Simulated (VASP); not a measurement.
# Electron bands of CuCl, by element

Nantokite (CuCl), cubic, space group F4̄3m (No. 216), a = 5.331 Å. Computed with PBE in VASP (7 × 7 × 7 k-points). The size of the dots shows how much of each state lies on each element, as shares of the weight projected on atoms.

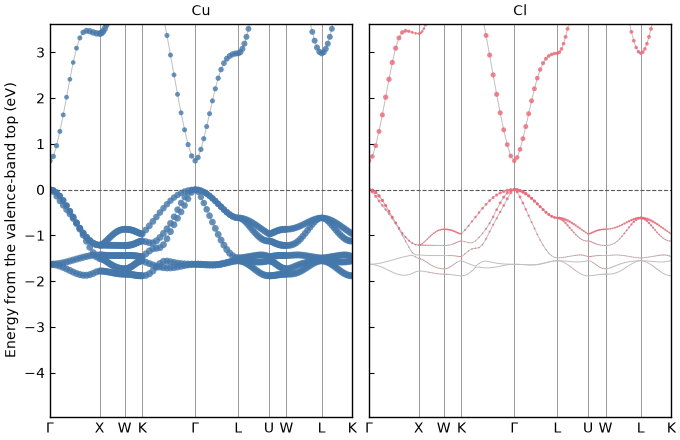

At the valence-band top, at Γ, 79 % of the weight lies on Cu and 21 % on Cl. At the conduction-band bottom, at Γ, 59 % of the weight lies on Cu and 41 % on Cl. Both band edges lie at Γ on this path. The smallest gap on the path, 0.63 eV, is a vertical one to within 0.01 eV. Gaps from PBE tend to fall short of measured ones, often by a third or more.

The run (VASP, SCF and bands, PBE+D3(BJ), CuCl, 2 atoms, k-mesh 7×7×7, cutoff 400 eV) took 39 s on 2 MPI ranks of Intel Xeon Platinum 8259CL at 2.50GHz (Skylake/Cascade Lake), shared host.
